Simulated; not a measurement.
**GaAs: single-point calculation (part 1 of 2)**

GaAs (16 atoms in the cell), computed with DFT HSE06, scalar-relativistic, plane waves, PAW, no spin polarisation (unnamed code).

The structure derives from a Materials Project entry. It belongs to a series of runs on one base structure; here: the perfect crystal in a cell of 16 atoms. Figures and captions count atoms from 1; the log counts them from 0 in places.

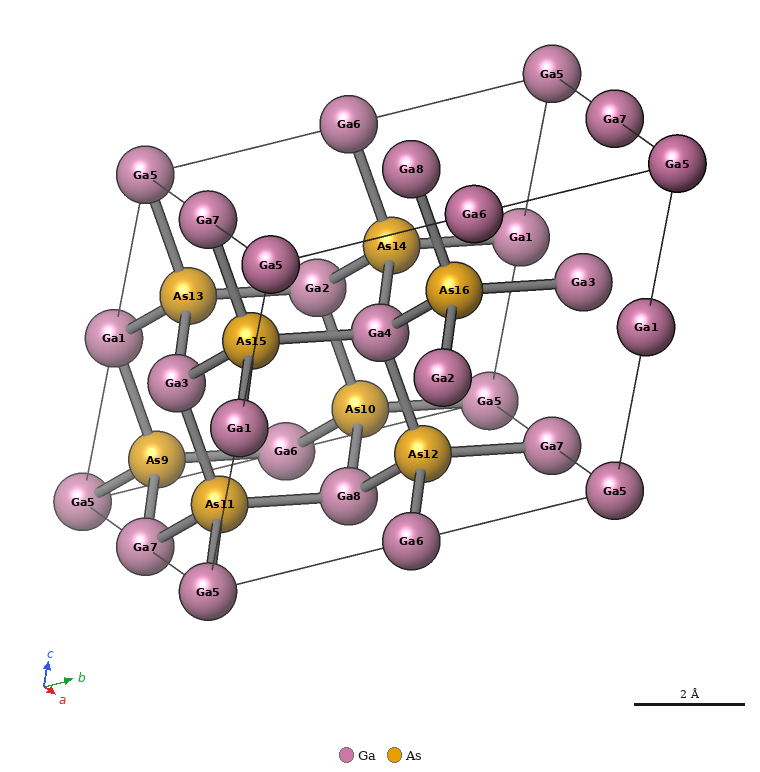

**Figure 1.** The input geometry (ball-and-stick view of the cell of the calculation, seen slightly off an axis; atoms are numbered from 1 in the order of the input). Near neighbours in the crystal (not all of them lie inside the picture): Ga has 4 As at 2.46 Å; As has 4 Ga at 2.46 Å.

**Input**
```yaml
crystal:
  lattice:
    - [0.0, 5.6820933795, -5.6820933795]
    - [5.6820933795, 5.6820933795, 0.0]
    - [5.6820933795, 0.0, -5.6820933795]
  atoms:
    - { symbol: Ga, position: [0.0, 0.0, 0.5] }
    - { symbol: Ga, position: [0.0, 0.5, 0.5] }
    - { symbol: Ga, position: [0.5, 0.0, 0.5] }
    - { symbol: Ga, position: [0.5, 0.5, 0.5] }
    - { symbol: Ga, position: [0.0, 0.0, 1.0] }
    - { symbol: Ga, position: [0.0, 0.5, 1.0] }
    - { symbol: Ga, position: [0.5, 0.0, 1.0] }
    - { symbol: Ga, position: [0.5, 0.5, 1.0] }
    - { symbol: As, position: [0.125, 0.125, 0.125] }
    - { symbol: As, position: [0.125, 0.625, 0.125] }
    - { symbol: As, position: [0.625, 0.125, 0.125] }
    - { symbol: As, position: [0.625, 0.625, 0.125] }
    - { symbol: As, position: [0.125, 0.125, 0.625] }
    - { symbol: As, position: [0.125, 0.625, 0.625] }
    - { symbol: As, position: [0.625, 0.125, 0.625] }
    - { symbol: As, position: [0.625, 0.625, 0.625] }
basis:
  ecutwfc: 420
  xc_grid: 2
kpoints:
  mp_grid: { grid: [2, 2, 2], shift: [0.0, 0.0, 0.0] }
hamiltonian:
  xc: hse06
scf:
  occupations: { method: gaussian, width: 0.01 }
output:
  forces: true
  stress: true
  eigenvalues: true
```

Command:
```bash
dft run input.yaml --threads 8 --pin off --max-ram 20480MiB --backend cpu --events-out ev --progress --plain --runs-dir out
```

**Output**
```
Warning: output.stress: scf.convergence.dr2_threshold = 1e-7 eV (the SCF's general default) is looser than the 1.6e-9 eV advised for a printed stress (1e-10 eV for each atom of the cell: 16). What an SCF threshold leaves in a stress goes as its square root, and in the free energy as the threshold itself, and one threshold admits the most on a small cell: of the crystals measured, under no hybrid functional and no lock of the moments, on runs that ended without the residual-converged pass, on stresses that held no estimate of that error, the worst erred by over 100 MPa in a component at 1e-7 eV an atom and by under 5 at 1e-10. Set scf.convergence.dr2_threshold to 1.6e-9 eV or tighter. The threshold is an SCF's pass mark: one that does not reach it within its budget of iterations ends unconverged, or closes short of it on a stop that the run arms, and scf.convergence.dr2_threshold's page says what that costs each kind of run
Warning: output.stress: scf.exx.energy_threshold = 1e-6 eV is looser than the 1.6e-7 eV advised for a stress under a hybrid functional (1e-8 eV for each atom of the cell: 16). Every SCF of the exchange loop can meet its threshold on dr2 while the loop round them stops early: no threshold on dr2 bounds what that leaves in the stress. Set scf.exx.energy_threshold to 1.6e-7 eV or tighter. The threshold is the loop's pass mark: a loop that does not reach it within its budget of cycles ends unconverged, and scf.exx.energy_threshold's page has the law
Engine: dft, aarch64-unknown-linux-gnu
Pseudopotentials: kind: paw
Pseudopotential: Ga, paw, valence charge 13, recommended cutoff 420 eV (normal), Ga.paw
Pseudopotential: As, paw, valence charge 15, recommended cutoff 420 eV (normal), As.paw
Functional definition: HSE06
  parameter a = 0.25
  parameter omega = 0.11/bohr
  exchange = pbe_x - a*pbe_x_sr(omega) + a*exact_x_sr(omega)
  correlation = pbe_c
Crystal: 16 atoms, lattice volume = 366.906 Å³
Basis set: ecut = 420 eV, 7239 PW (Γ), exchange–correlation on 108×108×108 points (8 copies of the dense FFT grid, shifted against one another)
Bands: 135, of which v1, the nominal top of the filled ones, is band 112 counted from 1 (111 counted from 0)
Symmetry: 192 space group operations
Space group: F-43m (ITA 216), of the structure as read, at distance tolerance 7.2e-5 Å
k-points: 3 of 8
Non-local potential: Ga, projectors of the file, l = 0: 2, l = 1: 2, l = 2: 3, l = 3: 1
Non-local potential: As, projectors of the file, l = 0: 2, l = 1: 2, l = 2: 3, l = 3: 1
PAW form: soft (Blöchl's): semilocal exchange-correlation on the pseudo side does not see the compensation charge
PAW frozen core: Ga, regenerated for the run's functional, and the local potential with it (the file was generated under x = pbe(κ = 0.804, μ = 0.2195149727645171), c = pbe(β = 0.06672455060314922))
PAW frozen core: As, regenerated for the run's functional, and the local potential with it (the file was generated under x = pbe(κ = 0.804, μ = 0.2195149727645171), c = pbe(β = 0.06672455060314922))
PAW one-centre angular grid: Ga, 590 points (default); XC on 64 Gauss nodes
PAW one-centre angular grid: As, 590 points (default); XC on 64 Gauss nodes
Initial density: superposition of atomic densities (neutral atoms: chi_scale 0, normalization atom), corrected by the library's trained network
Initial wavefunctions: pseudopotential atomic-orbital guess
Functional: x = pbe(κ = 0.804, μ = 0.2195149727645171), c = pbe(β = 0.06672455060314922), warm-up for x = pbe(κ = 0.804, μ = 0.2195149727645171) + 0.25 (exact − pbe) at short range (hse, ω = 0.20786987370883472 Å⁻¹), c = pbe(β = 0.06672455060314922); HSE06 as pw.x's `hse` composes it (authors' and Libxc's form: `xc: wpbeh`)
SCF iter   1: F=—  HF=-69117.392930 eV  |F-HF|=—  |Δ(HF+E_count)|=         —  Δρ=1.58e-3  dr2=3.80e-3  ethr=1.77e-3  ⟨swp⟩=6.7  Hψ=1552  notcnv=0
preconditioner: auto → none  [insulator: Δε(μ)=0.398 eV  Ē_g=14.562 eV  σ=0.010 eV  W_gap=1.00  n_scr=112 (ndim 8)  ℏωp=23.3 eV  f_vac=0.093  D(μ)=0.00/eV (n_scr^D=0)]
SCF iter   2: F=—  HF=-69117.394831 eV  |F-HF|=—  |Δ(HF+E_count)|=   1.90e-3  Δρ=6.24e-4  dr2=6.42e-4  ethr=1.69e-6  ⟨swp⟩=5.7  Hψ=1396  notcnv=0  defer=1
SCF iter   3: F=—  HF=-69117.395151 eV  |F-HF|=—  |Δ(HF+E_count)|=   3.20e-4  Δρ=2.18e-4  dr2=9.03e-5  ethr=2.87e-7  ⟨swp⟩=3.3  Hψ=864  notcnv=0  defer=1
iter 4 solved again at ethr=2.09e-9 eV; its pass at ethr=4.03e-8 eV (dr2=4.69e-6 eV) is discarded
SCF iter   4: F=-69117.395165 eV  HF=-69117.395161 eV  |F-HF|=3.88e-6  |Δ(HF+E_count)|=   1.05e-5  Δρ=5.14e-5  dr2=4.71e-6  ethr=2.09e-9  ⟨swp⟩=4.0  Hψ=1853  notcnv=0  defer=1
SCF 1 stopped early in 4 iterations: F = -69117.395165 eV  dr2 = 4.71e-6
  greatest PAW one-centre occupation: 0.999 electrons in one spin orbital (limit 2), on the As atom at site 15 (counted from 0), in its partial waves of l = 2
Initial density: handed on by an earlier stage of this run
Initial wavefunctions: those handed on with the density
Functional: x = pbe(κ = 0.804, μ = 0.2195149727645171) + 0.25 (exact − pbe) at short range (hse, ω = 0.20786987370883472 Å⁻¹), c = pbe(β = 0.06672455060314922); HSE06 as pw.x's `hse` composes it (authors' and Libxc's form: `xc: wpbeh`)
Exchange kernel: α = 0.2500, screened, ω = 0.2079 Å⁻¹, Wigner–Seitz truncation, v(0) = 1027.5148 eV·Å³, q-mesh 2×2×2, nearest image of the exchange supercell L = 16.07 Å, pair-density grid 30×30×30, without the augmentation charges, whose exchange is taken in its separable form by FFT convolution over the k-point mesh (sized by the pseudopotential files, 45×45×45 at the most), smooth part of the exact exchange by density-matrix convolution
Frozen-core exchange: fock
SCF iter   1: F=—  HF=-69131.709735 eV  |F-HF|=—  |Δ(HF+E_count)|=         —  Δρ=1.28e-2  dr2=2.31e-1  ethr=2.10e-8  ⟨swp⟩=11.3  Hψ=2293  notcnv=0
preconditioner: auto → none  [insulator: Δε(μ)=1.250 eV  Ē_g=17.245 eV  σ=0.010 eV  W_gap=1.00  n_scr=112 (ndim 8)  ℏωp=23.3 eV  f_vac=0.095  D(μ)=0.00/eV (n_scr^D=0)]
SCF iter   2: F=—  HF=-69131.551675 eV  |F-HF|=—  |Δ(HF+E_count)|=   1.58e-1  Δρ=2.86e-3  dr2=1.86e-2  ethr=2.10e-8  ⟨swp⟩=5.0  Hψ=1886  notcnv=0
SCF iter   3: F=—  HF=-69131.624186 eV  |F-HF|=—  |Δ(HF+E_count)|=   7.25e-2  Δρ=3.13e-3  dr2=1.18e-2  ethr=2.10e-8  ⟨swp⟩=5.0  Hψ=1760  notcnv=0
SCF iter   4: F=—  HF=-69131.622933 eV  |F-HF|=—  |Δ(HF+E_count)|=   1.25e-3  Δρ=1.11e-3  dr2=1.89e-3  ethr=2.10e-8  ⟨swp⟩=4.0  Hψ=1476  notcnv=0
SCF iter   5: F=—  HF=-69131.623031 eV  |F-HF|=—  |Δ(HF+E_count)|=   9.77e-5  Δρ=3.60e-5  dr2=1.26e-4  ethr=2.10e-8  ⟨swp⟩=4.0  Hψ=1117  notcnv=0
SCF iter   6: F=—  HF=-69131.624691 eV  |F-HF|=—  |Δ(HF+E_count)|=   1.66e-3  Δρ=2.23e-4  dr2=7.55e-5  ethr=4.19e-9  ⟨swp⟩=5.0  Hψ=1410  notcnv=0
SCF iter   7: F=-69131.624630 eV  HF=-69131.624632 eV  |F-HF|=2.31e-6  |Δ(HF+E_count)|=   5.90e-5  Δρ=1.91e-5  dr2=1.95e-6  ethr=4.19e-9  ⟨swp⟩=4.0  Hψ=1100  notcnv=0
SCF 2 stopped early in 7 iterations: F = -69131.624630 eV  dr2 = 1.95e-6
hybrid outer 1: dexx = +8.604e-2 eV, tail = 5.25e-4 eV
Exchange kernel: α = 0.2500, screened, ω = 0.2079 Å⁻¹, Wigner–Seitz truncation, v(0) = 1027.5148 eV·Å³, q-mesh 2×2×2, nearest image of the exchange supercell L = 16.07 Å, pair-density grid 30×30×30, without the augmentation charges, whose exchange is taken in its separable form by FFT convolution over the k-point mesh (sized by the pseudopotential files, 45×45×45 at the most), smooth part of the exact exchange by density-matrix convolution
Frozen-core exchange: fock
SCF iter   1: F=—  HF=-69131.625224 eV  |F-HF|=—  |Δ(HF+E_count)|=         —  Δρ=6.98e-5  dr2=1.92e-5  ethr=1.17e-6  ⟨swp⟩=5.7  Hψ=889  notcnv=0
preconditioner: auto → none  [insulator: Δε(μ)=1.345 eV  Ē_g=17.075 eV  σ=0.010 eV  W_gap=1.00  n_scr=112 (ndim 8)  ℏωp=23.3 eV  f_vac=0.094  D(μ)=0.00/eV (n_scr^D=0)]
SCF iter   2: F=—  HF=-69131.625231 eV  |F-HF|=—  |Δ(HF+E_count)|=   6.99e-6  Δρ=3.08e-5  dr2=3.19e-6  ethr=6.43e-9  ⟨swp⟩=4.0  Hψ=1376  notcnv=0
SCF iter   3: F=—  HF=-69131.625239 eV  |F-HF|=—  |Δ(HF+E_count)|=   8.03e-6  Δρ=1.56e-5  dr2=1.12e-6  ethr=7.98e-10  ⟨swp⟩=4.7  Hψ=1135  notcnv=0
SCF iter   4: F=—  HF=-69131.625239 eV  |F-HF|=—  |Δ(HF+E_count)|=   2.59e-7  Δρ=2.01e-6  dr2=3.33e-8  ethr=4.33e-10  ⟨swp⟩=3.0  Hψ=839  notcnv=0
SCF iter   5: F=—  HF=-69131.625239 eV  |F-HF|=—  |Δ(HF+E_count)|=   8.94e-8  Δρ=1.19e-6  dr2=8.65e-9  ethr=6.36e-12  ⟨swp⟩=5.0  Hψ=1431  notcnv=0  defer=1
SCF iter   6: F=-69131.625239 eV  HF=-69131.625239 eV  |F-HF|=7.00e-9  |Δ(HF+E_count)|=   1.54e-8  Δρ=4.75e-7  dr2=2.19e-9  ethr=2.98e-12  ⟨swp⟩=4.0  Hψ=1197  notcnv=0
SCF 3 converged in 6 iterations: F = -69131.625239 eV  dr2 = 2.19e-9
  Residual-converged pass: ⟨swp⟩=2.0  Hψ=439  notcnv=0  max |occ|·‖R‖ = 2.1e-6 eV (tolerance 2.4e-6 eV)  dr2=2.20e-9  dr2_onsite=1.04e-8  max |Δocc| = 0.0e0
hybrid outer 2: dexx = +1.019e-5 eV, tail = 2.96e-7 eV, Δε = 2.88e-3 eV (about 1.02e-4 eV left of the loop's levels)
Exchange kernel: α = 0.2500, screened, ω = 0.2079 Å⁻¹, Wigner–Seitz truncation, v(0) = 1027.5148 eV·Å³, q-mesh 2×2×2, nearest image of the exchange supercell L = 16.07 Å, pair-density grid 30×30×30, without the augmentation charges, whose exchange is taken in its separable form by FFT convolution over the k-point mesh (sized by the pseudopotential files, 45×45×45 at the most), smooth part of the exact exchange by density-matrix convolution
Frozen-core exchange: fock
SCF iter   1: F=—  HF=-69131.625239 eV  |F-HF|=—  |Δ(HF+E_count)|=         —  Δρ=2.52e-6  dr2=1.69e-8  ethr=6.61e-10  ⟨swp⟩=9.0  Hψ=940  notcnv=0
preconditioner: auto → none  [insulator: Δε(μ)=1.346 eV  Ē_g=17.074 eV  σ=0.010 eV  W_gap=1.00  n_scr=112 (ndim 8)  ℏωp=23.3 eV  f_vac=0.094  D(μ)=0.00/eV (n_scr^D=0)]
SCF iter   2: F=-69131.625239 eV  HF=-69131.625239 eV  |F-HF|=3.87e-9  |Δ(HF+E_count)|=   1.02e-8  Δρ=6.29e-7  dr2=1.89e-9  ethr=5.96e-12  ⟨swp⟩=4.0  Hψ=1169  notcnv=0
SCF 4 converged in 2 iterations: F = -69131.625239 eV  dr2 = 1.89e-9
  Residual-converged pass: ⟨swp⟩=2.0  Hψ=770  notcnv=0  max |occ|·‖R‖ = 2.3e-6 eV (tolerance 2.4e-6 eV)  dr2=1.88e-9  dr2_onsite=3.84e-9  max |Δocc| = 0.0e0
```

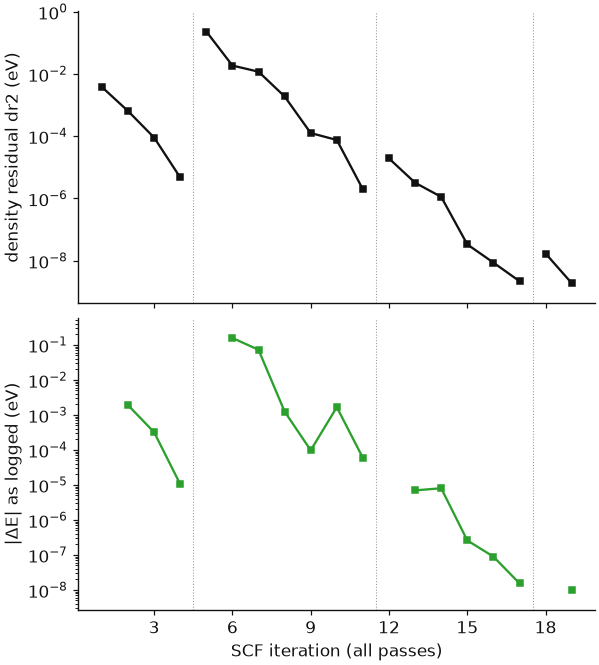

**Figure 2.** Convergence of the self-consistent field: density residual dr2 and size of the energy change against the SCF iteration. The run starts with a semilocal functional; after that each stretch between dotted lines is one SCF of the hybrid functional between two exact rebuilds of the exchange operator by the outer loop. Early passes are stopped at a loose threshold. The passes take 4, 7, 6 and 2 iterations.

Timing: the HSE06 single point behind this (16 atoms in its input) needed 39 s of wall time on 8 threads of Arm Neoverse V2, with a peak memory of 3.1 GiB. The host was shared, so the time is rough. The unnamed code was a development build.
